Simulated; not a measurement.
# V on the Ga site in GaAs: how the atoms around it move

V on the Ga site in GaAs, a crystal with space group F4̄3m: charge state −1, in a supercell of 64 atoms whose total spin moment was set to 3 μB. The atoms were relaxed with PBE+U.

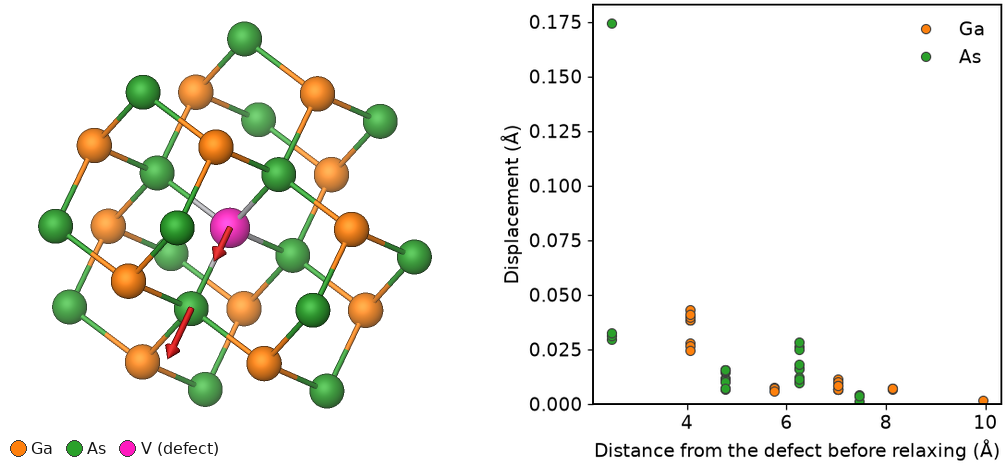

Left: the surroundings of the defect before relaxing, with arrows 9 times as long as the displacements. Right: how far each other atom moves.

The nearest neighbours of the V atom are four As. Their distance from it grows from 2.49 to 2.54 Å on average. V itself leaves the site's centre by 0.11 Å. The largest displacement of another atom is 0.17 Å; beyond 5.7 Å, half the shortest distance between a defect and its periodic image, no atom moves by more than 0.03 Å.

The run (relaxation of atoms, PBE+U, spin-polarised, VGa31As32, 64 atoms, charge -1, k-mesh 1×1×1, cutoff 420 eV) took 22 s on 1 × NVIDIA GB200 (shared by up to 2 runs) with 32 threads of Arm Neoverse V2, shared host.
